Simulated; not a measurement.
# BP (F-43m): Mn_B, q = 0

Aim: the structure, spin and electronic states of Mn_B in BP (F-43m) with charge 0. The model is a cell of 54 host atoms with 1 B taken out and 1 Mn put in.

Calculated with an electronic-structure code; plane-wave PAW DFT, r2SCAN; relaxation and single points of a defect supercell.

**1. The structure**

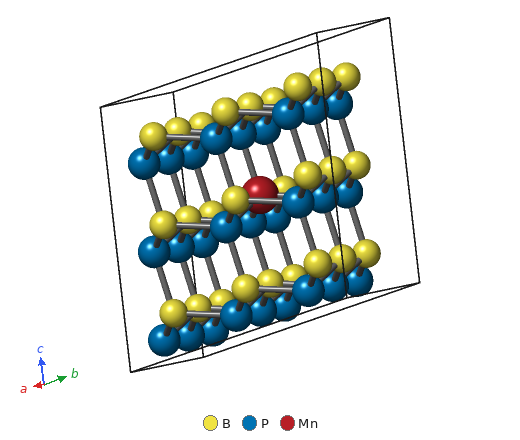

The cell as given, slightly off an axis (boron yellow, phosphorus blue, manganese red).

The cell holds 54 atoms: 26 B, 27 P and 1 Mn. Its edges and angles: a = 9.623 Å, b = 9.623 Å, c = 9.623 Å, α = 60.0°, β = 60.0°, γ = 60.0°. It derives from BP (space group F-43m). Nearest the centre at fractional (0.667, 0.333, 0.667): Mn47 at 0.00 Å, P22 at 1.96 Å, P40 at 1.96 Å, P24 at 1.96 Å, P28 at 1.96 Å, B41 at 3.21 Å, B35 at 3.21 Å, B29 at 3.21 Å.

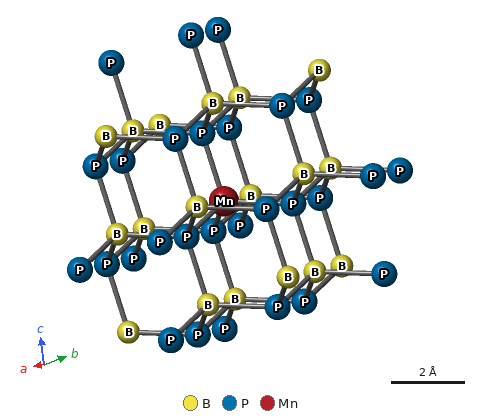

The atoms within 5 Å of the centre.

The host's dielectric constants go in as inputs: 9.31 for the electrons alone, 9.42 with the ions, computed on the host (DFPT, PBEsol, on the r2SCAN cell), and a cell off the functional's own equilibrium shifts the ionic part.

The cell's shortest repeat is 9.6 Å.

The run is spin-polarised, with the moment locked to 2 μB.

**2. Relaxing the atoms, r2SCAN**

Random displacements of about 0.05 Å break the site symmetry at the start, so that the relaxation can reach a distorted minimum if there is one. Forces are taken on a 2×2×2 shifted mesh. The moment is locked at 2 μB to get this spin state; other moments, where tried, are runs of their own.

Input file q0_M2.relax/input.yaml:

```yaml
crystal:
  lattice:
    - [0.0, 6.80455623, 6.80455623]
    - [6.80455623, 0.0, 6.80455623]
    - [6.80455623, 6.80455623, 0.0]
  atoms:
    - { symbol: B, position: [0.0, 0.0, 0.0] }
    - { symbol: P, position: [0.25, 0.25, 0.25] }
    - { symbol: B, position: [0.0, 0.0, 0.33333333] }
    - { symbol: P, position: [0.25, 0.25, 0.58333333] }
    - { symbol: B, position: [0.0, 0.0, 0.66666667] }
    - { symbol: P, position: [0.25, 0.25, 0.91666667] }
    - { symbol: B, position: [0.0, 0.33333333, 0.0] }
    - { symbol: P, position: [0.25, 0.58333333, 0.25] }
    - { symbol: B, position: [0.0, 0.33333333, 0.33333333] }
    - { symbol: P, position: [0.25, 0.58333333, 0.58333333] }
    - { symbol: B, position: [0.0, 0.33333333, 0.66666667] }
    - { symbol: P, position: [0.25, 0.58333333, 0.91666667] }
    - { symbol: B, position: [0.0, 0.66666667, 0.0] }
    - { symbol: P, position: [0.25, 0.91666667, 0.25] }
    - { symbol: B, position: [0.0, 0.66666667, 0.33333333] }
    - { symbol: P, position: [0.25, 0.91666667, 0.58333333] }
    - { symbol: B, position: [0.0, 0.66666667, 0.66666667] }
    - { symbol: P, position: [0.25, 0.91666667, 0.91666667] }
    - { symbol: B, position: [0.33333333, 0.0, 0.0] }
    - { symbol: P, position: [0.58333333, 0.25, 0.25] }
    - { symbol: B, position: [0.33333333, 0.0, 0.33333333] }
    - { symbol: P, position: [0.58333333, 0.25, 0.58333333] }
    - { symbol: B, position: [0.33333333, 0.0, 0.66666667] }
    - { symbol: P, position: [0.58333333, 0.25, 0.91666667] }
    - { symbol: B, position: [0.33333333, 0.33333333, 0.0] }
    - { symbol: P, position: [0.58333333, 0.58333333, 0.25] }
    - { symbol: B, position: [0.33333333, 0.33333333, 0.33333333] }
    - { symbol: P, position: [0.58333333, 0.58333333, 0.58333333] }
    - { symbol: B, position: [0.33333333, 0.33333333, 0.66666667] }
    - { symbol: P, position: [0.58333333, 0.58333333, 0.91666667] }
    - { symbol: B, position: [0.33333333, 0.66666667, 0.0] }
    - { symbol: P, position: [0.58333333, 0.91666667, 0.25] }
    - { symbol: B, position: [0.33333333, 0.66666667, 0.33333333] }
    - { symbol: P, position: [0.58333333, 0.91666667, 0.58333333] }
    - { symbol: B, position: [0.33333333, 0.66666667, 0.66666667] }
    - { symbol: P, position: [0.58333333, 0.91666667, 0.91666667] }
    - { symbol: B, position: [0.66666667, 0.0, 0.0] }
    - { symbol: P, position: [0.91666667, 0.25, 0.25] }
    - { symbol: B, position: [0.66666667, 0.0, 0.33333333] }
    - { symbol: P, position: [0.91666667, 0.25, 0.58333333] }
    - { symbol: B, position: [0.66666667, 0.0, 0.66666667] }
    - { symbol: P, position: [0.91666667, 0.25, 0.91666667] }
    - { symbol: B, position: [0.66666667, 0.33333333, 0.0] }
    - { symbol: P, position: [0.91666667, 0.58333333, 0.25] }
    - { symbol: B, position: [0.66666667, 0.33333333, 0.33333333] }
    - { symbol: P, position: [0.91666667, 0.58333333, 0.58333333] }
    - { symbol: Mn, position: [0.66666667, 0.33333333, 0.66666667], spin: 2.0 }
    - { symbol: P, position: [0.91666667, 0.58333333, 0.91666667] }
    - { symbol: B, position: [0.66666667, 0.66666667, 0.0] }
    - { symbol: P, position: [0.91666667, 0.91666667, 0.25] }
    - { symbol: B, position: [0.66666667, 0.66666667, 0.33333333] }
    - { symbol: P, position: [0.91666667, 0.91666667, 0.58333333] }
    - { symbol: B, position: [0.66666667, 0.66666667, 0.66666667] }
    - { symbol: P, position: [0.91666667, 0.91666667, 0.91666667] }
  host:
    repeats: [3, 3, 3]
    atoms:
      - { symbol: B, position: [0.0, 0.0, 0.0] }
      - { symbol: P, position: [0.75, 0.75, 0.75] }
basis:
  ecutwfc: 500
  xc_grid: 2
hamiltonian:
  xc: r2scan
  pseudopotentials: { kind: paw, paw: { folder: soft_1 } }
kpoints:
  mp_grid: { grid: [2, 2, 2], shift: [0.5, 0.5, 0.5] }
magnetization:
  spin_polarized: true
  initial_magnetization: 2
  spin_locking: { lock_magnetization: hard }
scf:
  occupations: { method: fixed }
  max_iter: 80
output:
  forces: true
  charged_corrections:
    epsilon: 9.31
    static_epsilon: 9.42
    defect_position: [0.666667, 0.333333, 0.666667]
relax:
  f_tol: 0.02
  max_steps: 80
  random_displacement: { amplitude: 0.05, seed: 1783 }
checkpoint:
  write: "../q0_M2.relax.run"
  compress: false
  write_wavefunctions: true
  write_every: 100000
```

Run with:

```bash
> dft run input.yaml --threads 4 --pin off --max-ram 7536MiB --backend cpu --events-out ev --progress --plain --runs-dir out
```

Numbers of over 12 decimals in the logs are rounded to 6 here.

Output:

```text
[... repeated set-up lines and file paths are left out, and long positions are rounded to six places ...]
Warning: This run holds its total moment fixed (magnetization.spin_locking.lock_magnetization: hard) and mixes its density by anderson or broyden (scf.mixing.algorithm, typed or taken by auto). [...]
Engine: dft, aarch64-unknown-linux-gnu
Pseudopotentials: kind: paw
Pseudopotential: B, paw, valence charge 3, recommended cutoff 500 eV (meta_gga), soft_1/B.paw
Pseudopotential: P, paw, valence charge 5, recommended cutoff 500 eV (meta_gga), soft_1/P.paw
Pseudopotential: Mn, paw, valence charge 15, recommended cutoff 500 eV (meta_gga), soft_1/Mn.paw
Functional definition: r2SCAN
  parameter k0 = 0.174
  parameter k1 = 0.065
  parameter a1 = 4.9479
  exchange = r2scan_x(k0 = k0, k1 = k1, a1 = a1)
  correlation = r2scan_c
Crystal: 54 atoms, lattice volume = 630.129 Å³
Basis set: ecut = 500 eV, 16049 PW (Γ), exchange–correlation on 144×144×144 points (8 copies of the dense FFT grid, shifted against one another)
Bands: 169, of which v1, the nominal top of the filled ones, is band 114 counted from 1 (113 counted from 0)
Symmetry: 1 space group operations
k-points: 4 of 8 (time reversal used)
Non-local potential: B, projectors of the file, l = 0: 2, l = 1: 2, l = 2: 1
Non-local potential: P, projectors of the file, l = 0: 2, l = 1: 2, l = 2: 1
Non-local potential: Mn, projectors of the file, l = 0: 3, l = 1: 2, l = 2: 3, l = 3: 1
PAW form: soft (Blöchl's): semilocal exchange-correlation on the pseudo side does not see the compensation charge
PAW frozen core: B, regenerated for the run's functional (the file was generated under x = pbe(κ = 0.804, μ = 0.219515), c = pbe(β = 0.066725))
PAW frozen core: P, regenerated for the run's functional (the file was generated under x = pbe(κ = 0.804, μ = 0.219515), c = pbe(β = 0.066725))
PAW frozen core: Mn, regenerated for the run's functional (the file was generated under x = pbe(κ = 0.804, μ = 0.219515), c = pbe(β = 0.066725))
PAW one-centre angular grid: B, 302 points (default); XC on 223 of its mesh's 2233 points in the sphere
PAW one-centre angular grid: P, 302 points (default); XC on 160 Gauss nodes
PAW one-centre angular grid: Mn, 590 points (default); XC on 160 Gauss nodes
Initial density: superposition of atomic densities (chi_scale 0.1, normalization cell, long waves kept (reshape's long-wave potential 0.16 eV rms))
Starting moments: Σ|m| = 2 μB on 1 of 54 sites
Initial wavefunctions: pseudopotential atomic-orbital guess
Functional: x = r2scan, c = r2scan; τ floored in thin density (d = 2e-4 eV/Å³)
SCF iter   1: F=—  HF=-28514.317746 eV  |F-HF|=—  |Δ(HF+E_count)|=         —  Δρ=8.93e-2 (↑5.60e-2 ↓8.93e-2)  dr2=2.00e2  dr2_τ=1.71e0  dr2_m=2.50e0  M=2.000 μB ∫|m|=2.000 μB  β_m=1.20  ethr=3.10e-3  ⟨swp⟩=5.0  Hψ=4974  notcnv=0  defer=406
preconditioner: auto → Resta (q_TF=auto, 2.303 Å⁻¹)  ε∞=4.6  [insulator: Δε(μ)=0.113 eV  Ē_g=11.546 eV  n_scr=136 (ndim 8)  ℏωp=21.9 eV  f_vac=0.000  ε∞_Penn≈4.6]
spin=Collinear: Resta preconditioning applied to the charge; magnetization (m = ρ↑ − ρ↓) channel mixes plain (no charge-response kernel on spin).
SCF iter   2: F=—  HF=-28500.445849 eV  |F-HF|=—  |Δ(HF+E_count)|=    1.39e1  Δρ=6.56e-2 (↑5.42e-2 ↓6.56e-2)  dr2=8.97e1  dr2_τ=7.00e-1  dr2_m=3.29e-1  M=2.000 μB ∫|m|=2.046 μB  β_m=1.20  ethr=3.10e-3  ⟨swp⟩=5.8  Hψ=2734  notcnv=0  defer=414  κ⁻¹=1.0e0(r=1)
SCF iter   3: F=—  HF=-28493.332130 eV  |F-HF|=—  |Δ(HF+E_count)|=    7.11e0  Δρ=2.66e-2 (↑2.66e-2 ↓2.48e-2)  dr2=1.88e1  dr2_τ=4.06e-2  dr2_m=1.86e-1  M=2.000 μB ∫|m|=2.086 μB  β_m=1.20  ethr=3.10e-3  ⟨swp⟩=3.9  Hψ=2388  notcnv=0  defer=424  κ⁻¹=9.4e-3(r=2)
SCF iter   4: F=—  HF=-28490.657152 eV  |F-HF|=—  |Δ(HF+E_count)|=    2.67e0  Δρ=1.26e-2 (↑1.26e-2 ↓1.08e-2)  dr2=2.59e0  dr2_τ=1.80e-2  dr2_m=1.49e-1  M=2.000 μB ∫|m|=2.291 μB  β_m=1.20  ethr=3.10e-3  ⟨swp⟩=3.1  Hψ=2382  notcnv=0  defer=416  κ⁻¹=4.4e-3(r=3)
SCF iter   5: F=—  HF=-28490.909202 eV  |F-HF|=—  |Δ(HF+E_count)|=   2.52e-1  Δρ=5.55e-3 (↑5.55e-3 ↓5.26e-3)  dr2=7.12e-1  dr2_τ=2.94e-3  dr2_m=1.43e-2  M=2.000 μB ∫|m|=2.227 μB  β_m=1.20  ethr=1.13e-3  ⟨swp⟩=3.0  Hψ=2184  notcnv=0  defer=424  κ⁻¹=5.1e-4(r=4)
SCF iter   6: F=—  HF=-28490.968763 eV  |F-HF|=—  |Δ(HF+E_count)|=   5.96e-2  Δρ=3.95e-3 (↑2.08e-3 ↓3.95e-3)  dr2=2.00e-1  dr2_τ=6.72e-4  dr2_m=1.77e-2  M=2.000 μB ∫|m|=2.184 μB  β_m=1.20  ethr=3.12e-4  ⟨swp⟩=3.0  Hψ=1898  notcnv=0  defer=424  κ⁻¹=7.0e-5(r=5)
SCF iter   7: F=—  HF=-28490.988120 eV  |F-HF|=—  |Δ(HF+E_count)|=   1.94e-2  Δρ=1.21e-3 (↑1.12e-3 ↓1.21e-3)  dr2=2.15e-2  dr2_τ=2.54e-4  dr2_m=3.14e-4  M=2.000 μB ∫|m|=2.214 μB  β_m=1.20  ethr=8.75e-5  ⟨swp⟩=3.2  Hψ=1903  notcnv=0  defer=424  κ⁻¹=2.0e-5(r=6)
SCF iter   8: F=—  HF=-28490.995341 eV  |F-HF|=—  |Δ(HF+E_count)|=   7.22e-3  Δρ=6.20e-4 (↑6.20e-4 ↓6.01e-4)  dr2=5.20e-3  dr2_τ=9.42e-5  dr2_m=5.44e-5  M=2.000 μB ∫|m|=2.222 μB  β_m=1.20  ethr=9.45e-6  ⟨swp⟩=3.5  Hψ=2142  notcnv=0  defer=424  κ⁻¹=3.3e-6(r=7)
SCF iter   9: F=—  HF=-28490.998948 eV  |F-HF|=—  |Δ(HF+E_count)|=   3.61e-3  Δρ=3.39e-4 (↑2.24e-4 ↓3.39e-4)  dr2=1.06e-3  dr2_τ=1.60e-5  dr2_m=5.79e-5  M=2.000 μB ∫|m|=2.228 μB  β_m=1.20  ethr=2.28e-6  ⟨swp⟩=2.5  Hψ=2102  notcnv=0  defer=424  κ⁻¹=7.4e-7(r=8)
SCF iter  10: F=—  HF=-28490.999815 eV  |F-HF|=—  |Δ(HF+E_count)|=   8.67e-4  Δρ=1.62e-4 (↑1.26e-4 ↓1.62e-4)  dr2=2.73e-4  dr2_τ=2.19e-6  dr2_m=1.35e-5  M=2.000 μB ∫|m|=2.228 μB  β_m=1.20  ethr=4.63e-7  ⟨swp⟩=2.4  Hψ=1891  notcnv=0  defer=424  κ⁻¹=6.8e-7(r=8)
SCF iter  11: F=—  HF=-28491.000021 eV  |F-HF|=—  |Δ(HF+E_count)|=   2.05e-4  Δρ=1.01e-4 (↑1.01e-4 ↓9.90e-5)  dr2=1.85e-4  dr2_τ=6.53e-7  dr2_m=6.09e-7  M=2.000 μB ∫|m|=2.230 μB  β_m=1.20  ethr=1.20e-7  ⟨swp⟩=3.0  Hψ=1886  notcnv=0  defer=424  κ⁻¹=1.9e-6(r=8)
SCF iter  12: F=—  HF=-28491.000064 eV  |F-HF|=—  |Δ(HF+E_count)|=   4.39e-5  Δρ=3.10e-5 (↑3.10e-5 ↓2.68e-5)  dr2=1.01e-5  dr2_τ=2.12e-7  dr2_m=2.15e-7  M=2.000 μB ∫|m|=2.230 μB  β_m=1.20  ethr=8.13e-8  ⟨swp⟩=2.2  Hψ=1878  notcnv=0  defer=424  κ⁻¹=4.8e-6(r=8)
SCF iter  13: F=-28491.000078 eV  HF=-28491.000075 eV  |F-HF|=2.62e-6  |Δ(HF+E_count)|=   1.11e-5  Δρ=1.76e-5 (↑1.34e-5 ↓1.76e-5)  dr2=3.21e-6  dr2_τ=5.63e-8  dr2_m=1.46e-7  M=2.000 μB ∫|m|=2.231 μB  ethr=4.39e-9  ⟨swp⟩=5.0  Hψ=3568  notcnv=0
SCF 1 converged in 13 iterations: F = -28491.000078 eV  dr2 = 3.21e-6
  greatest PAW one-centre occupation: 1.001 electrons in one spin orbital (limit 2), on the Mn atom at site 46 (counted from 0), in its partial waves of l = 1
relax step   1: F+E_penalty+E_count = -28491.00007804 eV  Δ(F+E_penalty+E_count) = +0.000e0 eV  max|allowed force component| = 4.408e0 eV/Å  Δτ_max = 0.0000 Å  (13 SCF iters, dr2 threshold 1.00e-5 eV, accepted)
[... the SCF cycles and remarks between the steps are left out from here to the last step ...]
relax step   2: F+E_penalty+E_count = -28493.89518861 eV  Δ(F+E_penalty+E_count) = -2.895e0 eV  max|allowed force component| = 1.049e0 eV/Å  Δτ_max = 0.1801 Å  (24 SCF iters, dr2 threshold 1.00e-4 eV, accepted)
relax step   3: F+E_penalty+E_count = -28494.29833027 eV  Δ(F+E_penalty+E_count) = -4.031e-1 eV  max|allowed force component| = 7.401e-2 eV/Å  Δτ_max = 0.0447 Å  (11 SCF iters, dr2 threshold 6.88e-5 eV, accepted)
relax step   4: F+E_penalty+E_count = -28494.30090827 eV  Δ(F+E_penalty+E_count) = -2.578e-3 eV  max|allowed force component| = 1.388e-2 eV/Å  Δτ_max = 0.0057 Å  (11 SCF iters, accepted)
SCF iter   1: F=—  HF=-28494.301061 eV  |F-HF|=—  |Δ(HF+E_count)|=         —  Δρ=9.89e-5 (↑6.81e-5 ↓9.89e-5)  dr2=1.04e-4  dr2_τ=8.25e-5  dr2_m=1.03e-5  M=2.000 μB ∫|m|=2.594 μB  β_m=1.20  ethr=5.01e-7  ⟨swp⟩=5.0  Hψ=2725  notcnv=0  defer=424
SCF iter   2: F=—  HF=-28494.301256 eV  |F-HF|=—  |Δ(HF+E_count)|=   1.95e-4  Δρ=5.75e-5 (↑5.75e-5 ↓5.52e-5)  dr2=4.80e-5  dr2_τ=2.96e-7  dr2_m=3.11e-7  M=2.000 μB ∫|m|=2.594 μB  β_m=1.20  ethr=4.57e-8  ⟨swp⟩=2.5  Hψ=2332  notcnv=0  defer=424  κ⁻¹=1.0e0(r=1)
SCF iter   3: F=—  HF=-28494.301035 eV  |F-HF|=—  |Δ(HF+E_count)|=   2.22e-4  Δρ=4.05e-5 (↑4.05e-5 ↓3.96e-5)  dr2=2.65e-5  dr2_τ=1.90e-7  dr2_m=6.39e-8  M=2.000 μB ∫|m|=2.594 μB  β_m=1.20  ethr=2.10e-8  ⟨swp⟩=2.0  Hψ=1484  notcnv=0  defer=424  κ⁻¹=1.9e-1(r=2)
SCF iter   4: F=—  HF=-28494.301035 eV  |F-HF|=—  |Δ(HF+E_count)|=   7.18e-7  Δρ=2.71e-5 (↑2.71e-5 ↓2.59e-5)  dr2=1.06e-5  dr2_τ=8.62e-8  dr2_m=3.04e-8  M=2.000 μB ∫|m|=2.594 μB  β_m=1.20  ethr=1.16e-8  ⟨swp⟩=2.0  Hψ=1497  notcnv=0  defer=424  κ⁻¹=5.3e-2(r=3)
SCF iter   5: F=—  HF=-28494.301037 eV  |F-HF|=—  |Δ(HF+E_count)|=   1.58e-6  Δρ=7.31e-6 (↑7.30e-6 ↓7.31e-6)  dr2=9.99e-7  dr2_τ=5.74e-9  dr2_m=3.57e-9  M=2.000 μB ∫|m|=2.594 μB  β_m=1.20  ethr=4.64e-9  ⟨swp⟩=2.0  Hψ=1877  notcnv=0  defer=424  κ⁻¹=1.9e-3(r=4)
SCF iter   6: F=—  HF=-28494.301037 eV  |F-HF|=—  |Δ(HF+E_count)|=   3.19e-7  Δρ=3.47e-6 (↑3.33e-6 ↓3.47e-6)  dr2=2.12e-7  dr2_τ=1.26e-9  dr2_m=4.14e-9  M=2.000 μB ∫|m|=2.594 μB  β_m=1.20  ethr=4.38e-10  ⟨swp⟩=3.0  Hψ=1890  notcnv=0  defer=424  κ⁻¹=8.3e-4(r=5)
SCF iter   7: F=-28494.301037 eV  HF=-28494.301037 eV  |F-HF|=1.66e-8  |Δ(HF+E_count)|=   1.02e-7  Δρ=1.71e-6 (↑1.23e-6 ↓1.71e-6)  dr2=3.45e-8  dr2_τ=2.54e-10  dr2_m=1.25e-9  M=2.000 μB ∫|m|=2.594 μB  ethr=4.39e-11  ⟨swp⟩=5.0  Hψ=3605  notcnv=0
SCF 5 converged in 7 iterations: F = -28494.301037 eV  dr2 = 3.45e-8
relax step   5: F+E_penalty+E_count = -28494.30103730 eV  Δ(F+E_penalty+E_count) = -1.290e-4 eV  max|allowed force component| = 5.303e-3 eV/Å  Δτ_max = 0.0021 Å  (7 SCF iters, accepted)
NSCF: frozen V_eff on 4 k-points
the band table was solved once a step of the walk had ended and its energy, with any forces and stress, was formed, with the checks that follow a solve (8125 applications of the Hamiltonian). They found nothing against the state; [...]
iter 1 solved again at ethr=1.52e-11 eV; its pass at ethr=3.10e-3 eV (dr2=3.46e-8 eV) is discarded
SCF iter   1: F=—  HF=-28494.301037 eV  |F-HF|=—  |Δ(HF+E_count)|=         —  Δρ=1.71e-6 (↑1.23e-6 ↓1.71e-6)  dr2=3.46e-8  dr2_τ=2.54e-10  dr2_m=1.25e-9  M=2.000 μB ∫|m|=2.594 μB  β_m=1.20  ethr=1.52e-11  ⟨swp⟩=1.0  Hψ=3776  notcnv=0
SCF iter   2: F=-28494.301037 eV  HF=-28494.301037 eV  |F-HF|=1.50e-8  |Δ(HF+E_count)|=   9.92e-9  Δρ=1.38e-6 (↑1.04e-6 ↓1.38e-6)  dr2=2.22e-8  dr2_τ=1.33e-10  dr2_m=4.30e-10  M=2.000 μB ∫|m|=2.594 μB  ethr=1.52e-11  ⟨swp⟩=4.0  Hψ=3216  notcnv=0
SCF 6 converged in 2 iterations: F = -28494.301037 eV  dr2 = 2.22e-8
NSCF: frozen V_eff on 4 k-points
the band table was solved once a step of the walk had ended and its energy, with any forces and stress, was formed, with the checks that follow a solve (5022 applications of the Hamiltonian). They found nothing against the state; [...]
SCF converged after 2 iterations
Stability not checked: this state was not tested for a lower state beside it, because the mixer in use, unlike msr1, does not test its closes by its own steps (another_mixer; see scf.mixing.algorithm and scf.lower_state_search)
Magnetization: 2.0000 μB (115.0000 up, 113.0000 down)
Absolute magnetization: 2.5999 μB (∫|ρ↑−ρ↓|, with the PAW one-centre terms)
Spin contamination: 0.1796 ħ² per cell (⟨S²⟩ above its minimum at these occupations)
Per-site moments (μB) at R_I (Å): [(4.3395483430815284e-5, 0.809162), (-0.00135912, 0.800260), (0.000150577, 0.809294), [... 51 left out ...]
Free energy (F): -28494.301037 eV
Harris-Foulkes:  -28494.301037 eV  (|F-HF|=1.50e-8)
Internal energy: -28494.301037 eV  (E = F + TS)
E sigma→0 (E₀):  -28494.301037 eV
Fermi energy:    10.462476 (↑ 10.496903, ↓ 10.062024) eV
--- Per-component energies (eV) ---
  E_band       = 225.084678
  E_kinetic    = 3547.698595
  E_local      = -5061.556021  (includes V_loc(G=0)·N_el)
  E_nonlocal   = 1508.743350
  E_hartree    = 1898.696088
  E_xc         = -2818.749524
  E_vxc        = -3063.992009  (∫ρ·V_xc dr)
  E_paw        = -18694.326347  (= ΣΔE_a)
  E_vpaw       = -646.451446  (= ΣTr[D̂ρ^β])
  E_aug_tail   = 0.000086  (compensation charges beyond the density's cutoff)
  E_vtau       = 143.251723  (kinetic-family band-sum trace: ∫τ·v_τ [+ j·A + Jᵃ·Aᵃ] dr)
  E_ewald      = -8871.591984
  E_core_change = -3.215281  (= ΣΔE_core)
  E_smearing   = -0.000000  (= −TS)
  E_closure    = 0.000000  (closes the sum)
  Σ components = -28494.301037   (vs F -28494.301037, Δ=0.00e0)
--- Forces (eV/Å), atoms counted from 1 ---
  atom   1  B     -0.00026800     0.00093983    -0.00061618
  atom   2  P      0.00097819     0.00018257     0.00076053
  [... 19 atoms left out ...]
  atom  22  P      0.00031951     0.00537627    -0.00115924
  [... 1 atom left out ...]
  atom  24  P     -0.00058827     0.00178095    -0.00423813
  atom  25  B      0.00073232    -0.00436757    -0.00097444
  [... 2 atoms left out ...]
  atom  28  P     -0.00000913    -0.00025161     0.00474243
  atom  29  B     -0.00063862    -0.00097655    -0.00047804
  [... 5 atoms left out ...]
  atom  35  B      0.00005356    -0.00031499    -0.00486026
  [... 4 atoms left out ...]
  atom  40  P      0.00070258    -0.00364666    -0.00397102
  atom  41  B     -0.00085284    -0.00215697    -0.00038920
  [... 3 atoms left out ...]
  atom  45  B     -0.00049951    -0.00027737     0.00135143
  [... 1 atom left out ...]
  atom  47  Mn     0.00496237     0.00014394     0.00228170
  [... 7 atoms left out ...]
  max |Σ_I F_I| component: 3.77e-3 eV/Å
--- Band table (eV; the first three rows and the last of 8) ---
  k-point 0 ↑: bands = ["-73.0131", "-41.2256", "-40.2568", "-40.2432", [... 161 left out ...] "15.8420", "15.8851", "16.0114", "16.1258"]
  k-point 1 ↑: bands = ["-73.0131", "-41.2256", "-40.2568", "-40.2432", [... 161 left out ...] "15.7732", "15.8947", "15.9035", "16.0951"]
  [... further k-points left out ...]
--- Relaxed structure (5 steps of the walk, 5 accepted, 0 SCFs on fresh bases) ---
  F+E_penalty+E_count = -28494.30103730 eV   max|allowed force component| = 5.303e-3 eV/Å
  atoms:
    - { symbol: B, position: [0.000383, 0.000303, -0.000925] }
    - { symbol: P, position: [0.250641, 0.250061, 0.249265] }
    [... 19 atoms left out ...]
    - { symbol: P, position: [0.577328, 0.243787, 0.576838] }
    [... 1 atom left out ...]
    - { symbol: P, position: [0.575780, 0.242205, 0.938456] }
    - { symbol: B, position: [0.330441, 0.333161, 0.002313] }
    [... 2 atoms left out ...]
    - { symbol: P, position: [0.576185, 0.605825, 0.574621] }
    - { symbol: B, position: [0.331176, 0.333128, 0.666373] }
    [... 5 atoms left out ...]
    - { symbol: B, position: [0.330676, 0.668440, 0.666620] }
    [... 4 atoms left out ...]
    - { symbol: P, position: [0.939842, 0.242520, 0.574468] }
    - { symbol: B, position: [0.666729, -0.002431, 0.666376] }
    [... 3 atoms left out ...]
    - { symbol: B, position: [0.667894, 0.334283, 0.330272] }
    [... 1 atom left out ...]
    - { symbol: Mn, position: [0.668583, 0.334545, 0.666897] }
    [... 7 atoms left out ...]
```

Elapsed: 8.6 min, on 4 threads of Arm Neoverse V1, shared host; peak memory 3.7 GiB.

(Part 1 of 2 ends here.)

[Logs are printed without paths, hosts, clocks, repeated set-up lines and the standing remarks that a program may print on its own settings, such as how far it seeks lower states.]

[Hosts, paths, dates, database ids (printed as entryN), source tags and the programs' standing remarks are cut or masked in the printed files.]

[A defect's name tells the site on which it was built; relaxed atoms can leave that site.]

[For some hosts the program warned that the k-mesh of the response run may be too coarse for force constants and the static dielectric constant; such warnings are not shown here.]
